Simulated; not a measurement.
# N_i (6-fold void) in AlN (F-43m), charge 0, part 2 of 2

How does the lattice of AlN (F-43m) respond to N_i (6-fold void) at charge 0, and which states lie at the filling edge? The model is a cell of 54 host atoms with 1 N put in.

Plane-wave PAW DFT, r2SCAN; relaxation and single points of a defect supercell.

So far: Set-up; Geometry, r2SCAN.

### 2. Geometry, r2SCAN (continued)

Level of this step: plane-wave PAW DFT, r2SCAN; relaxation of all atoms of a defect supercell; PAW set soft_1.

Step by step:

| step | energy less that of the first step (eV) | largest force component (eV/Å) |
| --- | --- | --- |
| 1 | 0.0000 | 6.5913 |
| 2 | -2.7768 | 3.6697 |
| 3 | -4.2490 | 1.1258 |
| 4 | -4.6221 | 1.0903 |
| 5 | -4.7942 | 0.8887 |
| 6 | -5.1120 | 1.6741 |
| 7 | -5.5778 | 1.8320 |
| 8 | -6.1999 | 2.5076 |
| 9 | -6.8561 | 1.5389 |
| 10 | -7.0607 | 0.7088 |
| 11 | -6.9999 | 0.9198 |
| 12 | -7.0847 | 0.0998 |
| 13 | -7.0807 | 0.2009 |
| 14 | -7.0865 | 0.0248 |
| 15 | -7.0866 | 0.0162 |

Relaxation steps 11, 13 were tried and not accepted.

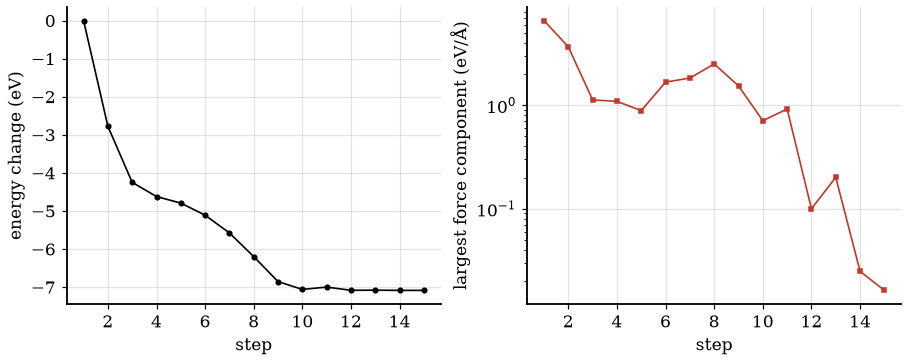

Energy and largest force along the relaxation.

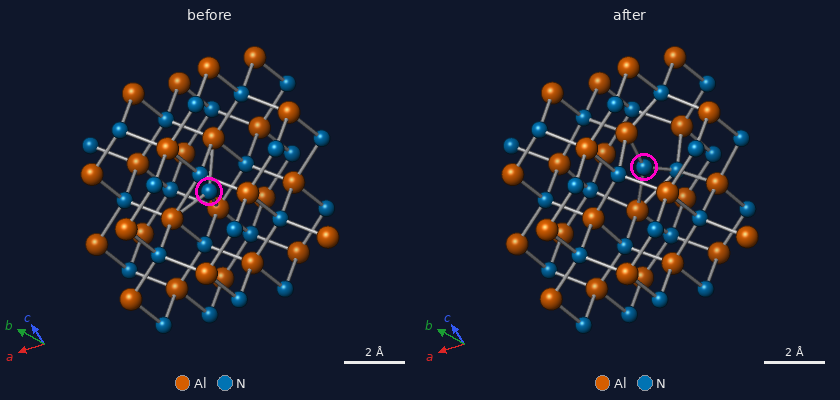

Before and after: the atoms that start within 5 Å of the centre. N55, which moves most, is ringed if it is among them.

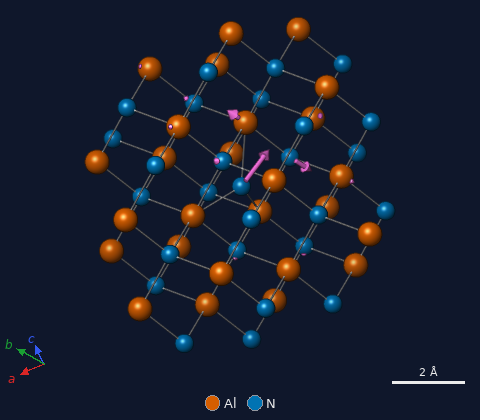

Displacements in the relaxation from the typed sites near the centre, exaggerated, the mean shift taken out; the longest in the cell stands for 1.08 Å.

The atoms that moved most (Å, from the sites as typed, ahead of the random displacement, the mean shift of all atoms taken out):

| atom | dx | dy | dz | length |
| --- | --- | --- | --- | --- |
| N55 | 0.643 | 0.335 | -0.803 | 1.082 |
| N40 | -0.296 | 0.322 | -0.356 | 0.564 |
| Al45 | 0.215 | -0.255 | 0.261 | 0.423 |
| N44 | 0.008 | -0.111 | 0.106 | 0.154 |
| N46 | 0.081 | -0.028 | 0.083 | 0.120 |
| Al41 | 0.017 | 0.075 | -0.090 | 0.118 |
| Al39 | -0.079 | -0.017 | -0.079 | 0.113 |
| Al3 | -0.075 | 0.049 | 0.059 | 0.108 |

The largest force component ends at 0.0162 eV/Å, within the tolerance of 0.02 eV/Å. The energy fell by 7.09 eV, counted from the randomly displaced start.

Neighbours of N55 at the end:

| atom | distance (Å) |
| --- | --- |
| N40 | 1.363 |
| Al45 | 1.739 |
| Al3 | 1.878 |
| Al39 | 2.538 |
| N44 | 2.544 |
| N46 | 2.606 |
| Al41 | 2.645 |
| N2 | 2.729 |

Among the atoms that came to bonding distance: N40–N55 1.36 Å (from 1.81).

### 3. Single point

Defect states can disperse in a cell of this size, so the energy is taken again at a 2×2×2 shifted mesh, on the relaxed structure. This run also reports how far each state near the gap is spread, and the spin density at the nuclei.

The sampling is now a 2×2×2 shifted mesh.

Input file q0_M1.point/input.yaml:

```yaml
crystal:
  checkpoint: "../q0_M1.relax.run"
  host: checkpoint
basis:
  ecutwfc: 500
  xc_grid: 2
hamiltonian:
  xc: r2scan
  pseudopotentials: { kind: paw, paw: { folder: soft_1 } }
kpoints:
  mp_grid: { grid: [2, 2, 2], shift: [0.5, 0.5, 0.5] }
magnetization:
  spin_polarized: true
  initial_magnetization: 1
  spin_locking: { lock_magnetization: hard }
scf:
  occupations: { method: fermi_dirac, width: 0.01 }
  max_iter: 100
output:
  forces: true
  eigenvalues: true
  charged_corrections:
    epsilon: 4.64
    static_epsilon: 8.51
    defect_position: [0.875, 0.208333, 0.208333]
  eigenstates: { localisation: true }
  populations: true
  efg: {}
checkpoint:
  read: "../q0_M1.relax.run"
  write: "../q0_M1.point.run"
  compress: false
  write_wavefunctions: false
  write_every: 100000
```

Command:

```console
$ dft run input.yaml --threads 4 --pin off --max-ram 7536MiB --backend cpu --events-out ev --progress --plain --runs-dir out
```

Numbers of over 12 decimals in the logs are rounded to 6 here.

Output:

```text
[...]
crystal.checkpoint: the structure is that of <dir>, a `relax` run, at its step 15: its result, under r2scan at a charge of 0 e; 55 atoms read, 0 with a starting moment; crystal.structure_sha256 for this input is
[...]
Crystal: 55 atoms, lattice volume = 563.102 Å³
Basis set: ecut = 500 eV, 14331 PW (Γ), exchange–correlation on 144×144×144 points (8 copies of the dense FFT grid, shifted against one another)
Bands: 166, of which v1, the nominal top of the filled ones, is band 111 counted from 1 (110 counted from 0)
Symmetry: 1 space group operations
[...]
k-points: 4 of 8 (time reversal used)
[...]
Stability of the state it starts from, as read at its close in the collinear treatment: not read, because the mixer in use, unlike msr1, does not test its closes by its own steps (another_mixer); its run was given moments
Starting moments: Σ|m| = 1 μB on 55 of 55 sites; this step starts from the density that it was given
[...]
SCF iter   9: F=-25447.416673 eV  HF=-25447.416673 eV  |F-HF|=2.51e-9  |Δ(HF+E_count)|=   7.63e-8  Δρ=1.83e-6 (↑1.72e-6 ↓1.83e-6)  dr2=4.57e-8  dr2_τ=6.31e-10  dr2_m=4.55e-10  M=1.000 μB ∫|m|=1.137 μB  ethr=4.52e-11  ⟨swp⟩=14.4  Hψ=6411  notcnv=0
SCF 1 converged in 9 iterations: F = -25447.416673 eV  dr2 = 4.57e-8
[...]
this state was not tested for a lower state beside it, because the mixer in use, unlike msr1, does not test its closes by its own steps (another_mixer; see scf.mixing.algorithm and scf.lower_state_search)
SCF converged after 9 iterations
Magnetization: 1.0000 μB (111.0000 up, 110.0000 down)
Absolute magnetization: 1.1400 μB (∫|ρ↑−ρ↓|, with the PAW one-centre terms)
[...]
Per-site moments (μB) at R_I (Å): [(4.618755849329863e-6, 0.774534), (0.00585097, 0.764920), (-0.00224314, 0.774834), [... 52 left out ...]
Free energy (F): -25447.416673 eV
[...]
Internal energy: -25447.416673 eV  (E = F + TS)
E sigma→0 (E₀):  -25447.416673 eV
Fermi energy:    9.308029 (↑ 9.756547, ↓ 9.308029) eV
[...]
--- Forces (eV/Å), atoms counted from 1 ---
  atom   1  Al     0.05016192     0.02991135     0.02898442
  atom   2  N     -0.10202625    -0.03446818    -0.05986799
  atom   3  Al     0.06807468     0.00649677     0.00394838
  [... 3 atoms left out ...]
  atom   7  Al     0.02408333     0.03990670     0.04846000
  atom   8  N     -0.03530057    -0.03990293    -0.01675555
  atom   9  Al     0.04595507     0.04082863     0.00477465
  [... 28 atoms left out ...]
  atom  38  N     -0.05737850    -0.06158738    -0.03681883
  [... 1 atom left out ...]
  atom  40  N     -0.16711746    -0.13763121    -0.13913351
  [... 3 atoms left out ...]
  atom  44  N     -0.03851101    -0.07831202    -0.05326326
  atom  45  Al    -0.00060500     0.10737995    -0.04332477
  [... 9 atoms left out ...]
  atom  55  N      0.11742486     0.04910321     0.16877038
  max |Σ_I F_I| component: 3.31e-2 eV/Å
--- PAW observables at the nuclei: V_zz in 10²¹ V/m², potentials from the cell's mean, atoms counted from 1 ---
  [... 2 lines on atoms farther from the defect left out ...]
  atom   2  N  V_zz =    -1.038931   η = 0.4123   by run symmetry: allowed
            electrostatic potential = -516.900233 V   contact ρ = 1411.017743 e/Å³   contact ρ_s (e/Å³): all electrons +0.016992, valence +0.025283
  atom   3  Al V_zz =    -2.334298   η = 0.8337   by run symmetry: allowed
[...]
atom   7  Al V_zz =    -0.646718   η = 0.9699   by run symmetry: allowed
[...]
atom   8  N  V_zz =    +0.208375   η = 0.8255   by run symmetry: allowed
[...]
atom   9  Al V_zz =    +0.653579   η = 0.5633   by run symmetry: allowed
[...]
atom  38  N  V_zz =    -0.268209   η = 0.1320   by run symmetry: allowed
[...]
atom  40  N  V_zz =    +7.797197   η = 0.8690   by run symmetry: allowed
[...]
atom  44  N  V_zz =    -2.230922   η = 0.6115   by run symmetry: allowed
[...]
atom  45  Al V_zz =    +1.374542   η = 0.9932   by run symmetry: allowed
[...]
atom  55  N  V_zz =    -9.703316   η = 0.1826   by run symmetry: allowed
[...]
--- Band table (eV; the first three rows and the last of 8) ---
[...]
[... further k-points left out ...]
--- Löwdin populations: 55 sites ---
  site symbol       q [e]    m [muB]
     0     Al      1.8889    -0.0002
     1      N      6.0511     0.0058
     2     Al      1.8487    -0.0120
  [... 3 atoms left out ...]
     6     Al      1.8679    -0.0024
     7      N      6.0468    -0.0008
     8     Al      1.8702    -0.0026
  [... 28 atoms left out ...]
    37      N      6.0399    -0.0006
  [... 1 atom left out ...]
    39      N      5.6524     0.1841
  [... 3 atoms left out ...]
    43      N      6.0531     0.0343
    44     Al      1.8847    -0.0166
  [... 9 atoms left out ...]
    54      N      5.4847     0.7016
  spilling = 0.008134 (of n_electrons = 221.000000)
```

Wall time 2 min (4 threads of Intel Xeon Platinum 8259CL at 2.50GHz (Skylake/Cascade Lake), shared host); peak memory 3 GiB.

In the SCF lines HF is the Harris–Foulkes energy and dr2 the Hartree energy of the density residual, in eV; the loop may stop once dr2 is under the threshold and the program's other checks hold. Hψ counts applications of the Hamiltonian.

Under r2SCAN at a 2×2×2 shifted mesh the largest force component on this structure is 0.17 eV/Å, so it isn't at rest in these settings.

From eigenstates.tsv, first k-point; energies on the run's zero. The participation number counts the atoms that a state is spread over, of 55; bands count from 0.

| spin | band | energy (eV) | occupation | participation | largest share on | share |
| --- | --- | --- | --- | --- | --- | --- |
| down | 104 | 6.482 | 1.00 | 29.8 | N48 | 0.06 |
| down | 105 | 6.520 | 1.00 | 31.3 | N44 | 0.06 |
| down | 106 | 6.580 | 1.00 | 27.0 | N52 | 0.09 |
| down | 107 | 6.730 | 1.00 | 31.7 | N10 | 0.05 |
| down | 108 | 6.761 | 1.00 | 30.3 | N12 | 0.06 |
| down | 109 | 8.246 | 1.00 | 4.5 | N55 | 0.33 |
| down | 110 | 10.096 | 0.00 | 3.2 | N55 | 0.53 |
| down | 111 | 11.692 | 0.00 | 33.8 | Al45 | 0.10 |
| down | 112 | 11.943 | 0.00 | 48.1 | Al49 | 0.04 |
| down | 113 | 12.046 | 0.00 | 48.5 | Al19 | 0.03 |
| down | 114 | 12.216 | 0.00 | 51.5 | Al25 | 0.03 |
| up | 105 | 6.505 | 1.00 | 32.6 | N12 | 0.05 |
| up | 106 | 6.538 | 1.00 | 31.6 | N2 | 0.06 |
| up | 107 | 6.718 | 1.00 | 30.9 | N10 | 0.06 |
| up | 108 | 6.752 | 1.00 | 29.8 | N12 | 0.06 |
| up | 109 | 7.982 | 1.00 | 4.4 | N55 | 0.35 |
| up | 110 | 8.036 | 1.00 | 4.3 | N55 | 0.40 |
| up | 111 | 11.683 | 0.00 | 33.4 | Al45 | 0.10 |
| up | 112 | 11.926 | 0.00 | 48.3 | Al49 | 0.03 |
| up | 113 | 12.034 | 0.00 | 48.3 | Al19 | 0.03 |
| up | 114 | 12.202 | 0.00 | 51.4 | Al25 | 0.03 |
| up | 115 | 12.633 | 0.00 | 48.5 | Al39 | 0.03 |

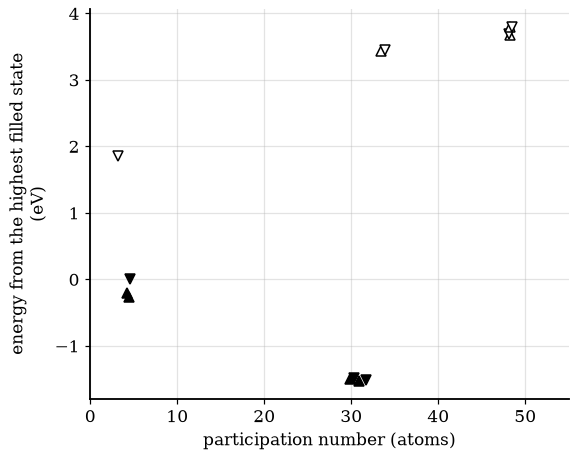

States next to the filling edge at the first k-point: energy against spread. Filled marks are occupied, open marks empty; triangles up and down are the spins.

Under r2SCAN at the first k-point of a 2×2×2 shifted mesh, the highest filled state is spin down, spread over 5 of 55 atoms, and the lowest empty one, 1.85 eV above it, is spin down, spread over 3 of 55 atoms.

Löwdin populations of the atoms near the centre, and their excess over far atoms of the same element, which can also hold differences between inequivalent host sites (the log counts sites from 0):

| atom | distance from the centre (Å) | electrons | excess |
| --- | --- | --- | --- |
| N55 | 1.08 | 5.485 | -0.564 |
| Al7 | 1.80 | 1.868 | -0.018 |
| Al3 | 1.86 | 1.849 | -0.037 |
| N2 | 1.88 | 6.051 | 0.003 |
| N44 | 1.95 | 6.053 | 0.005 |
| Al45 | 2.04 | 1.885 | -0.001 |
| N40 | 2.19 | 5.652 | -0.396 |
| Al9 | 2.80 | 1.870 | -0.016 |

The largest moments in the atoms' spheres: N55 0.33, N40 0.10, N46 0.04, N44 0.03, N52 0.02, N54 0.01 μB.

Contact couplings A = (2/3) μ0 ge μB gN μN ρs / (2S h), for each element's most abundant magnetic isotope:

| atom | isotope | distance from the centre (Å) | contact spin density (e/Å³) | A (MHz) |
| --- | --- | --- | --- | --- |
| Al41 | 27Al | 3.69 | 0.392 | 67.7 |
| Al39 | 27Al | 2.94 | 0.313 | 54.0 |
| N55 | 14N | 1.08 | 0.778 | 37.2 |
| Al45 | 27Al | 2.04 | -0.178 | -30.8 |
| Al3 | 27Al | 1.86 | -0.0747 | -12.9 |
| Al51 | 27Al | 4.24 | 0.0653 | 11.3 |
| N46 | 14N | 2.92 | 0.207 | 9.9 |
| Al49 | 27Al | 3.65 | 0.0541 | 9.3 |
| N40 | 14N | 2.19 | 0.159 | 7.6 |
| N44 | 14N | 1.95 | 0.151 | 7.2 |

From the caveats of place-levels on the r2SCAN run of this state at a 2×2×2 shifted mesh, each cut to its opening words:

- charge 0 (1 μB): flagged: stability check not made

### 4. Summary of results

* charge: 0
* total moment: 1.00 μB, locked in the input
* energy gained in the first finished relaxation of this state as set up: 7.09 eV, from the start as set up
* largest displacement from the places given at the start: 1.08 Å
* neighbours of N55: N 1.36, Al 1.74, Al 1.88, Al 2.54, N 2.54, N 2.61, Al 2.64 Å
* highest filled state at the first k-point: spin down, spread over 5 of 55 atoms
* lowest empty state at the first k-point: 1.85 eV above it, spin down, spread over 3 of 55 atoms

At charge 0 the cell relaxes by 7.09 eV from its start (a figure that depends in part on that start) in its first finished relaxation; after the last one (r2SCAN) atoms stand up to 1.08 Å from the places given at the start; at the first k-point the highest filled state is spread over 5 of 55 atoms and the lowest empty one lies 1.85 eV above it. place-levels (r2SCAN) holds charge 0 at 1 μB, and puts (+1/0) at 1.84 eV and (0/−1) at 3.42 eV above the valence top, with a gap of 3.92 eV. The energy fell by 7.087 eV from the randomly displaced start; against the sites as typed, N55 ends farthest off, by 1.08 Å, once the mean shift is taken out. N55 ends 1.08 Å from where it was put, so the defect's name tells the start alone. What this leaves open: r2SCAN makes the gap too small and tends to spread out bound carriers; force components of up to 0.17 eV/Å remain in a run at the final settings.

[Logs are printed without paths, hosts, clocks, repeated set-up lines and the standing remarks that a program may print on its own settings, such as how far it seeks lower states.]

[Hosts, paths, dates, database ids (printed as entryN), source tags and the programs' standing remarks are cut or masked in the printed files.]

[A defect's name tells the site on which it was built; relaxed atoms can leave that site.]

[For some hosts the program warned that the k-mesh of the response run may be too coarse for force constants and the static dielectric constant; such warnings are not shown here.]
